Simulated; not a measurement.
# GaLiH (quartet): correlated methods under varied settings at angle Li2–Ga1–H3 = 105.1°

What do other methods and options give for GaLiH (quartet) at this geometry, and how long do they take?

Computed with an electronic-structure code, Gaussian basis. Level: the settings change from run to run.

26 further runs of the same task are left out: 14 for a known fault of the program, 8 that didn't finish, 4 set aside as unsound or not needed. Runs told in other sessions of the task aren't counted.

## 1. The system

The geometry derives from a PBE0/def2-TZVP stationary point (not a proven minimum). One angle is set to the value named; bond lengths are kept. No spin-orbit coupling is included. The filled d shell of Ga may be among the frozen orbitals whatever the setting's name suggests.

3 atoms, charge 0, spin multiplicity 4.

Atoms are counted from 1 here; the program's logs count them from 0.

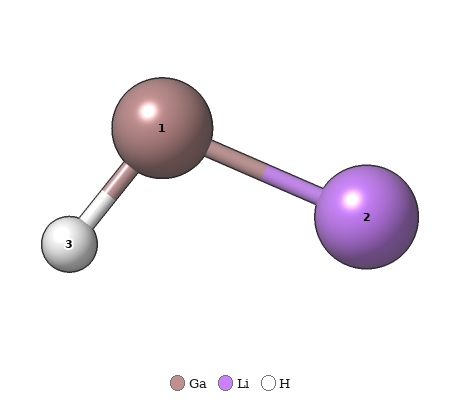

The structure; gallium pink, lithium purple, hydrogen white; atoms are numbered from 1 in the order of the file.

## 2. CCSD on ROHF/cc-pVDZ

in.yaml

```yaml
crystal:
  periodic: [false, false, false]
  atoms:
    - {symbol: Ga, position_ang: [-0.139894, 0.000000, 0.150396]}
    - {symbol: Li, position_ang: [1.287365, 0.000000, -1.713010]}
    - {symbol: H, position_ang: [0.811794, 0.000000, 1.392904]}
basis:
  gaussian: {orbitals: cc-pVDZ, point_charges: [{charge: -1.00, position_ang: [3.988, -0.873, -0.955]}]}
magnetization: {spin_polarized: false, initial_magnetization: 3}
correlation: {method: ccsd, electrons: all}
output: {forces: true}
```

Started as:

```sh
$ dft run in.yaml --threads 1 --pin off --events-out ev --progress --plain --max-ram 2393MiB
```

Log (excerpt; [...] marks lines left out):

```text
Functional definition: HF
  name "HF"
  cite "Fock, Z. Phys. 61, 126 (1930) doi:10.1007/BF01340294"
  parent pbe
[...]
496 factors; integrals over basis functions are off by at most 8.6e-4 eV
[...]
mean field -52550.57768823 eV, -1931.1981099816 hartree, gradient 2.8e-6 eV, S^2 3.750000; 1 other end points of the search recorded, 0 dependent functions left out
determinant -52550.57768823 eV, -1931.1981099816 hartree, with singles and doubles -52553.01746798 eV, -1931.2877702336 hartree
determinant -52549.12683772 eV, -1931.1447922088 hartree, with singles and doubles -52551.41479025 eV, -1931.2288729135 hartree
reference -52550.57768823 eV, -1931.1981099816 hartree; 19, 16 occupied and 27, 30 virtual orbitals, 496 factors
second order -1.98291651 eV of doubles, -0.03030614 eV of singles
cycle   1  -2.43707462 eV  change   -6.5e-2 eV  update   1.2e-2
[...]
cycle  13  -2.44358609 eV  change    1.8e-7 eV  update   4.5e-7
[...]
Total energy: -52553.02127432 eV, -1931.2879101140 hartree
Atom 0 at    -0.139894     0.000000     0.150396 Å, force    -1.524468     0.116916     0.662182 eV/Å
Atom 1 at     1.287365     0.000000    -1.713010 Å, force     1.912988    -0.414072    -0.200884 eV/Å
Atom 2 at     0.811794     0.000000     1.392904 Å, force     0.359105    -0.005363     0.031849 eV/Å
Dipole moment:     1.187467    -0.161694    -1.210863 e Å
```

Wall time 12 s (1 thread of Intel Xeon at 2.60GHz, shared host); peak memory 0.26 GiB.

From the report: correlation -2.4436 eV; T1 0.014; largest double amplitude 0.03.

## 3. NEVPT4(SD)(3,7)/STO-3G

in.yaml

```yaml
crystal:
  periodic: [false, false, false]
  atoms:
    - {symbol: Ga, position_ang: [-0.139894, 0.000000, 0.150396]}
    - {symbol: Li, position_ang: [1.287365, 0.000000, -1.713010]}
    - {symbol: H, position_ang: [0.811794, 0.000000, 1.392904]}
basis:
  gaussian: {orbitals: STO-3G}
magnetization: {spin_polarized: false, initial_magnetization: 3}
hamiltonian: {pseudopotentials: {relativity: none}}
correlation: {method: fic_nevpt4_sd, electrons: outside_noble_gas, active_space: {window: {electrons: 3, orbitals: 7}}}
accuracy: high
```

Same command.

Log (excerpt; [...] marks lines left out):

```text
Functional definition: HF
  name "HF"
  cite "Fock, Z. Phys. 61, 126 (1930) doi:10.1007/BF01340294"
  parent pbe
[...]
324 factors; integrals over basis functions are off by at most 9.9e-9 eV
[...]
mean field -51943.60728149 eV, -1908.8923589531 hartree, gradient 3.1e-8 eV, S^2 3.750000; 14 other end points of the search recorded, 0 dependent functions left out
reference -51943.60728149 eV, -1908.8923589531 hartree; 19, 16 occupied and 5, 8 virtual orbitals, 324 factors
state -51943.64254855 eV, -1908.8936549939 hartree
state -51943.64254855 eV, -1908.8936549939 hartree; corrected -51944.51478888 eV, -1908.9257092348 hartree
WARN: 2 active orbitals are nearly empty or full. The corrections depend on them more than the energy does, and are more stable in an active space without them
Total energy: -51944.51478888 eV, -1908.9257092348 hartree
```

It took 3.3 s on 1 thread of Intel Xeon at 2.60GHz, shared host.

From the report: 16 determinants; active occupations 1.00, 1.00, 1.00, 0.00, 0.00, 0.00, 0.00. The report marks this result as in doubt.

## 4. CASSCF(5,7)/def2-mTZVP

in.yaml

```yaml
crystal:
  periodic: [false, false, false]
  atoms:
    - {symbol: Ga, position_ang: [-0.139894, 0.000000, 0.150396]}
    - {symbol: Li, position_ang: [1.287365, 0.000000, -1.713010]}
    - {symbol: H, position_ang: [0.811794, 0.000000, 1.392904]}
basis:
  gaussian: {orbitals: def2-mTZVP}
magnetization: {spin_polarized: false, initial_magnetization: 3}
correlation: {active_space: {window: {electrons: 5, orbitals: 7}}}
accuracy: high
scf: {lower_state_search: light}
```

Same command.

Log:

```text
Functional definition: HF
  name "HF"
  cite "Fock, Z. Phys. 61, 126 (1930) doi:10.1007/BF01340294"
  parent pbe
  exchange = exact_x
  correlation = 0
805 factors; integrals over basis functions are off by at most 4.3e-9 eV
mean field evaluation 1: about -52549.1823 eV, gradient 5.9e0 eV
mean field evaluation 2: about -52549.2183 eV, gradient 5.9e0 eV
mean field evaluation 4: about -52549.9745 eV, gradient 2.1e0 eV
mean field evaluation 8: about -52550.1213 eV, gradient 3.7e-1 eV
mean field evaluation 16: about -52550.1243 eV, gradient 1.0e-8 eV
mean field evaluation 32: about -52548.9142 eV, gradient 5.2e-4 eV
mean field -52550.12425077 eV, -1931.1814464622 hartree, gradient 6.3e-8 eV, S^2 3.750000; 4 other end points of the search recorded, 0 dependent functions left out
reference -52550.12425077 eV, -1931.1814464622 hartree; 19, 16 occupied and 28, 31 virtual orbitals, 805 factors
state -52550.85270477 eV, -1931.2082166531 hartree
Total energy: -52550.85270477 eV, -1931.2082166531 hartree
```

It took 8 s on 1 thread of Intel Xeon at 2.60GHz, shared host.

From the report: 245 determinants; active occupations 1.96, 1.00, 1.00, 1.00, 0.03, 0.01, 0.01.

## 5. CCSD(T) on UHF/def2-mTZVP

in.yaml

```yaml
crystal:
  periodic: [false, false, false]
  atoms:
    - {symbol: Ga, position_ang: [-0.139894, 0.000000, 0.150396]}
    - {symbol: Li, position_ang: [1.287365, 0.000000, -1.713010]}
    - {symbol: H, position_ang: [0.811794, 0.000000, 1.392904]}
basis:
  gaussian: {orbitals: def2-mTZVP}
magnetization: {spin_polarized: true, initial_magnetization: 3}
correlation: {method: ccsd_t, electrons: all, diis_vectors: 12}
output: {forces: true}
```

Same command.

Log (excerpt; [...] marks lines left out):

```text
Functional definition: HF
  name "HF"
  cite "Fock, Z. Phys. 61, 126 (1930) doi:10.1007/BF01340294"
  parent pbe
[...]
467 factors; integrals over basis functions are off by at most 6.6e-4 eV
[...]
mean field -52550.17875358 eV, -1931.1834494037 hartree, gradient 1.3e-6 eV, S^2 3.754982; 5 other end points of the search recorded, 0 dependent functions left out
determinant -52550.17875358 eV, -1931.1834494037 hartree, with singles and doubles -52558.57271241 eV, -1931.4919217009 hartree
determinant -52549.01214691 eV, -1931.1405773993 hartree, with singles and doubles -52557.20766335 eV, -1931.4417570734 hartree
determinant -52548.24609857 eV, -1931.1124256420 hartree, with singles and doubles -52556.53944316 eV, -1931.4172004343 hartree
determinant -52547.53534401 eV, -1931.0863058937 hartree, with singles and doubles -52555.72088144 eV, -1931.3871188460 hartree
reference -52550.17875358 eV, -1931.1834494037 hartree; 19, 16 occupied and 28, 31 virtual orbitals, 467 factors
second order -8.72297689 eV of doubles, -0.00000000 eV of singles
cycle   1  -8.39487380 eV  change   -9.1e-4 eV  update   1.9e-3
[...]
cycle  11  -8.39620711 eV  change   -5.2e-7 eV  update   4.4e-7
perturbative correction -0.26244177 eV, -0.0096445571 hartree
[...]
Total energy: -52558.83740246 eV, -1931.5016488808 hartree
Atom 0 at    -0.139894     0.000000     0.150396 Å, force    -1.117585     0.000000     0.244596 eV/Å
Atom 1 at     1.287365     0.000000    -1.713010 Å, force     0.615068    -0.000000    -0.607606 eV/Å
Atom 2 at     0.811794     0.000000     1.392904 Å, force     0.502518     0.000000     0.363010 eV/Å
Dipole moment:     0.678301     0.000000    -1.042349 e Å
```

It took 27 s on 1 thread of Intel Xeon at 2.60GHz, shared host; peak memory 0.3 GiB.

From the report: ⟨S²⟩ of the determinant 3.755 (pure quartet: 3.75); correlation -8.6586 eV; T1 0.015; largest double amplitude 0.05.

## 6. CCSDT(Q)/B on UHF/6-31G*

in.yaml, as its differences from that of step 5:

```diff
@@ -7,5 +7,6 @@
 basis:
-  gaussian: {orbitals: def2-mTZVP}
+  gaussian: {orbitals: "6-31G*"}
 magnetization: {spin_polarized: true, initial_magnetization: 3}
-correlation: {method: ccsd_t, electrons: all, diis_vectors: 12}
+correlation: {method: ccsdt_q_b, electrons: outside_noble_gas}
+accuracy: high
 output: {forces: true}
```

Launched as before.

Log (excerpt; [...] marks lines left out):

```text
Functional definition: HF
  name "HF"
  cite "Fock, Z. Phys. 61, 126 (1930) doi:10.1007/BF01340294"
  parent pbe
[...]
922 factors; integrals over basis functions are off by at most 4.0e-9 eV
[...]
mean field -52542.61066907 eV, -1930.9053274278 hartree, gradient 2.7e-8 eV, S^2 3.754780; 5 other end points of the search recorded, 0 dependent functions left out
determinant -52542.61066907 eV, -1930.9053274278 hartree, with singles and doubles -52544.03488402 eV, -1930.9576663618 hartree
determinant -52541.40068103 eV, -1930.8608611874 hartree, with singles and doubles -52542.63743226 eV, -1930.9063109568 hartree
determinant -52540.63295118 eV, -1930.8326476359 hartree, with singles and doubles -52541.98583542 eV, -1930.8823652144 hartree
determinant -52540.50717109 eV, -1930.8280253028 hartree, with singles and doubles -52541.77408011 eV, -1930.8745833505 hartree
15 core orbitals not correlated: weight in the atoms' cores, before any rotation towards them, 0.999 or more for the frozen orbitals, at most 0.001 for the correlated occupied ones
reference -52542.61066907 eV, -1930.9053274278 hartree; 4, 1 occupied and 33, 36 virtual orbitals, 922 factors
second order -1.02882530 eV of doubles, -0.00000000 eV of singles
cycle   1  -1.28607519 eV  change   -2.6e-1 eV  update   5.9e-2
[...]
cycle  27  -1.50913608 eV  change   9.2e-11 eV  update  3.2e-10
perturbative correction -0.00062867 eV, -0.0000231030 hartree
[...]
Total energy: -52544.12043382 eV, -1930.9608102589 hartree
Atom 0 at    -0.139894     0.000000     0.150396 Å, force    -1.325355     0.000000     0.289420 eV/Å
Atom 1 at     1.287365     0.000000    -1.713010 Å, force     0.736166    -0.000000    -0.765955 eV/Å
Atom 2 at     0.811794     0.000000     1.392904 Å, force     0.589190    -0.000000     0.476535 eV/Å
Dipole moment:     0.602741     0.000000    -0.930298 e Å
```

Wall time 39 s (1 thread of Intel Xeon at 2.60GHz, shared host); peak memory 0.84 GiB.

From the report: ⟨S²⟩ of the determinant 3.755 (pure quartet: 3.75); correlation -1.5098 eV; T1 0.034; largest double amplitude 0.04.

## 7. The runs in one table

 † marks a result that the program doubts.

```
                                       level         correlated  functions  energy (eV)   time
CCSD on ROHF/cc-pVDZ (beside a point charge)                all         46  -52553.0213   12 s
                    NEVPT4(SD)(3,7)/STO-3G †  outside noble gas         24  -51944.5148  3.3 s
                      CASSCF(5,7)/def2-mTZVP                            47  -52550.8527    8 s
                   CCSD(T) on UHF/def2-mTZVP                all         47  -52558.8374   27 s
                    CCSDT(Q)/B on UHF/6-31G*  outside noble gas         52  -52544.1204   39 s
```

## 8. Results

```
quantity                            value
    runs                                5
quickest  NEVPT4(SD)(3,7)/STO-3G †, 3.3 s
 slowest   CCSDT(Q)/B on UHF/6-31G*, 39 s
```

In words: Total energies in different bases, with other cores or another treatment of relativity can't be set against each other. «valence» and «outside noble gas» are the program's key words; the logs give how many orbitals each freezes, and for Ga to Kr the 3d shell needn't follow the word's plain sense. CCSDT(Q)/B on UHF/6-31G* took 12 times as long as NEVPT4(SD)(3,7)/STO-3G †; the jobs differ in more than the method.
